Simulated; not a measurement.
# Band structure of AlFe by spin

AlFe (space group Pm3̄m, No. 221); a = 2.910 Å. A PBE calculation by the program (a plane-wave cutoff of 420 eV and 14 × 14 × 14 k-points). The cell of 2 atoms carries a moment of 0.70 μB. Zero is the Fermi level, the same for both spins.

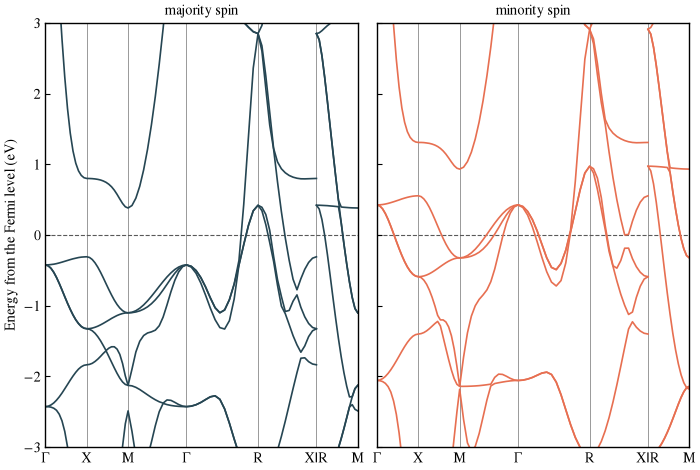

Three majority bands cross the Fermi level. Three minority bands cross the Fermi level. The bands are those of this one magnetic state; whether another order of the moments lies lower isn't tested here.

Cost of the run (SCF, bands and DOS, PBE, spin-polarised, AlFe, 2 atoms, k-mesh 14×14×14, cutoff 420 eV, dense mesh 22×22×22): 4.1 s of wall time on 4 threads of Intel Xeon Platinum 8581C at 2.10GHz (Emerald Rapids), shared host.
